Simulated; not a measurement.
# How the atoms sit in GaSe

GaSe, trigonal, space group R3m (No. 160); a = 3.747 Å and c = 24.501 Å. The picture shows the structure after relaxing cell and atoms with PBEsol.

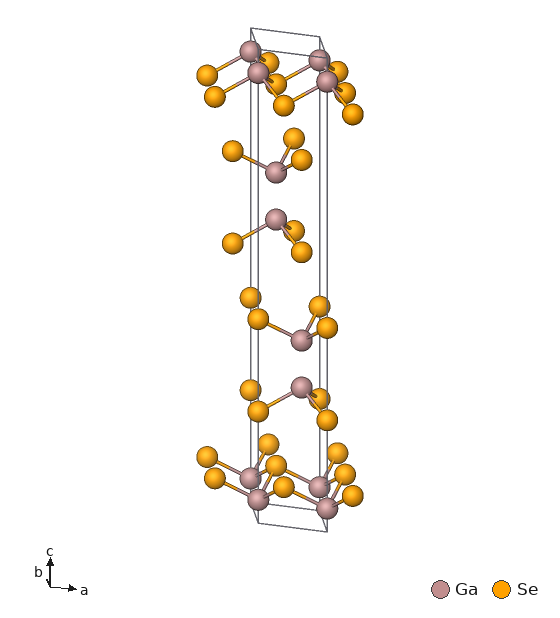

Thin lines mark the conventional cell. Atoms beyond the cell are drawn where they complete the neighbours of those inside.

Each Ga has three Se neighbours, 2.46 Å away. Each Se is bound to three Ga. The bonds drawn link the atoms into layers; none run from one layer to the next.

The conventional cell holds 6 formula units in 297.9 Å³, which makes a density of 4.97 g/cm³.

Cost of the run (cell relaxation, PBEsol, GaSe, 4 atoms, k-mesh 9×9×9, cutoff 420 eV): 13 s of wall time on 4 threads of Arm Neoverse V2, shared host.
